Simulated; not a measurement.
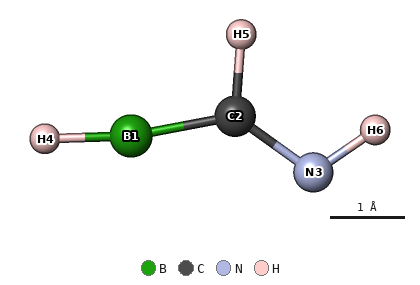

**Figure 1.** The structure as given in the input (ball-and-stick view, seen on its broad side; atoms are numbered from 1 in the order of the input). Bond lengths as drawn: B–C 1.44 Å, B–H 1.17 Å, C–H 1.12 Å, C–N 1.31 Å and H–N 1.02 Å.

Run report: CH3BN, single-point calculation

System: CH3BN, multiplicity 2.
Method: UKS r2SCAN-D4/def2-TZVPP.

The geometry is a minimum found at another level. The geometry comes from this level: PBE0-D4/def2-TZVP.

The input:
```yaml
crystal:
  periodic: [false, false, false]
  atoms:
    - {symbol: B, position_ang: [-1.099894, 0.090166, -0.631889]}
    - {symbol: C, position_ang: [0.165718, 0.004542, 0.049724]}
    - {symbol: N, position_ang: [0.527205, -0.418330, 1.235998]}
    - {symbol: H, position_ang: [-2.036562, 0.230178, -1.325739]}
    - {symbol: H, position_ang: [0.909186, 0.407215, -0.677276]}
    - {symbol: H, position_ang: [1.534337, -0.313761, 1.349182]}
basis:
  gaussian: {orbitals: def2-TZVPP}
magnetization: {spin_polarized: true, initial_magnetization: 1}
hamiltonian: {xc: r2scan, dispersion: d4}
```

Run as:
```bash
dft run in.yaml --threads 2 --pin off --events-out ev --progress --plain --max-ram 4352MiB
```

Log:
```
Functional definition: r2SCAN
  name "r2SCAN"
  cite "Furness, Kaplan, Ning, Perdew & Sun, J. Phys. Chem. Lett. 11, 8208 (2020) doi:10.1021/acs.jpclett.0c02405"
  cite "Furness, Kaplan, Ning, Perdew & Sun, J. Phys. Chem. Lett. 11, 9248 (2020) doi:10.1021/acs.jpclett.0c03077"
  parent r2scan
  parameter k0 = 0.174
  parameter k1 = 0.065
  parameter a1 = 4.9479
  exchange = r2scan_x(k0 = k0, k1 = k1, a1 = a1)
  correlation = r2scan_c
681 factors; their error is unknown
mean field evaluation 1: about -3238.7875 eV, gradient 4.4e1 eV
mean field evaluation 2: about -3146.6647 eV, gradient 1.1e2 eV
mean field evaluation 4: about -3247.4131 eV, gradient 1.1e1 eV
mean field evaluation 8: about -3248.0522 eV, gradient 2.2e-1 eV
mean field evaluation 16: about -3248.0437 eV, gradient 1.2e-3 eV
mean field -3248.04373628 eV, -119.3634057053 hartree, gradient 2.9e-5 eV, S^2 0.778158; 2 other end points of the search recorded, 0 dependent functions left out
reference -3248.04375039 eV, -119.3634062235 hartree; 11, 10 occupied and 124, 125 virtual orbitals, 681 factors
Total energy: -3248.06108475 eV, -119.3640432496 hartree
```

Summary:

- outcome: converged
- total energy: −3248.0611 eV
- mean-field energy: −3248.0438 eV
- dispersion energy: −0.0173 eV
- ⟨S²⟩: 0.778
- SCF solution under orbital rotations: stable
- hardware: 2 threads of Intel Xeon @ 2.90GHz, 11 GiB of memory available, shared host
- wall time: 3.1 s (CPU time 5.7 s)
- peak memory: 0.2 GiB
